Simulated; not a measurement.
Consider SrZrO3 (P4mm).

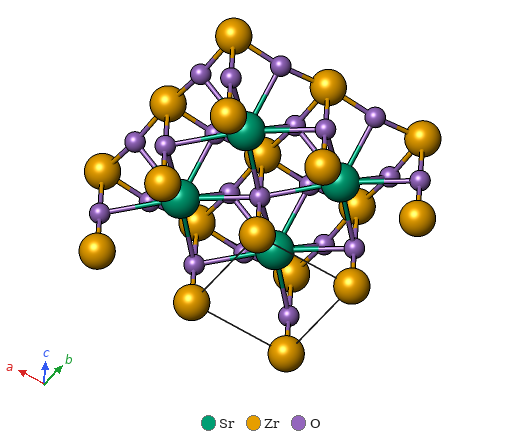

The structure (strontium teal, zirconium orange, oxygen purple). 2×2×1 cells are drawn. Some periodic images of atoms are drawn too.

```
Sr Zr O
1.0
     4.17686    0.00000    0.00000
     0.00000    4.17686    0.00000
     0.00000    0.00000    4.27499
Sr Zr O
1 1 3
Direct
  0.50000 0.50000 0.55898
  0.00000 0.00000 0.00460
  0.00000 0.00000 0.47900
  0.50000 0.00000 0.95071
  0.00000 0.50000 0.95071
```

The cell and positions are those that the Materials Project relaxed with its own functionals (PBE, PBE+U or r2SCAN), kept fixed.

Gaps computed with an electronic-structure code without a self-energy: LDA 3.22 eV, LDA+SOC 3.22 eV, HSE06 4.84 eV and PBE0 5.60 eV. The mean ε∞ by LDA perturbation theory is 4.53.

Q: What gap should G0W0 on LDA give (4×4×4 mesh, 590 empty bands, screening to 230 eV, PAW set soft_1 files)?

About 5.07 eV: on its mesh the run moves the gap from 3.22 eV by +1.85 eV. Among the scalar-relativistic levels given, HSE06 is nearest (−0.23 eV). One-shot corrections scale roughly with one over ε∞, here 0.22. Bands and cutoff are finite, so the gap is not at the basis limit. The miss can reach some tenths of an eV and take either sign; the mesh is an error of its own. The 4×4×4 mesh is coarse for this cell (its supercell is 17 Å along the shortest edge). The RPA ε∞ on it, from the LDA start, is 4.38 and 4.39; such meshes misread the long-range screening, most where the gap is narrow. The many-body steps are scalar-relativistic: spin-orbit coupling is not in them.

Measured cost of this study's runs, whether or not they are used above (SrZrO3, 5 atoms), all on 1 × NVIDIA H100 80GB HBM3 (shared by up to 6 runs) with 3 threads of AMD EPYC 7R13 (Zen 3), shared host:

| run | level | k-mesh | cutoff | empty bands | screening cutoff | frequencies | runs | wall time |
| --- | --- | --- | --- | --- | --- | --- | --- | --- |
| SCF and bands | LDA | 6×6×6 | 420 eV | – | – | – | 1 | 9.6 s |
| G0W0 | LDA | 4×4×4 | 420 eV to 930 eV | 97 to 590 | 69 eV to 230 eV | contour deformation; plasmon pole | 6 | 18 to 57 s each |
| SCF and bands | HSE06 | 4×4×4 | 420 eV | – | – | – | 1 | 22 s |
| SCF and bands | LDA, spin-orbit | 6×6×6 | 420 eV | – | – | – | 1 | 15 s |
| G0W0 | HSE06 | 4×4×4 | 420 eV | 274 | 138 eV | contour deformation | 1 | 58 s |
| SCF and optical response | LDA | 6×6×6 | 420 eV | – | – | – | 1 | 27 s |
| dielectric response | LDA | 6×6×6 | 420 eV | – | – | – | 1 | 39 s |
| G0W0 (altered settings) | LDA | 4×4×4 | 1142.9 eV | 78 | 100 eV | contour deformation | 1 | 19 s |
| SCF and bands | PBE0 | 4×4×4 | 420 eV | – | – | – | 1 | 27 s |
| G0W0 | PBE0 | 4×4×4 | 420 eV | 274 | 138 eV | contour deformation | 1 | 70 s |

[Paths, hosts, dates, memory and timing lines, banners, echoed tables and standing remarks are left out of the program output.]

[Logs are printed without paths, hosts, clocks, repeated set-up lines and the standing remarks that a program may print on its own settings, such as how far it seeks lower states.]

[Runs of the session that timed out or met a known fault of the program may be left out.]

[Cells called generated may have been cut or substituted from an entry of the Crystallography Open Database or the Materials Project.]

[Hosts, paths, dates, database ids (printed as entryN), source tags and the programs' standing remarks are cut or masked in the printed files.]
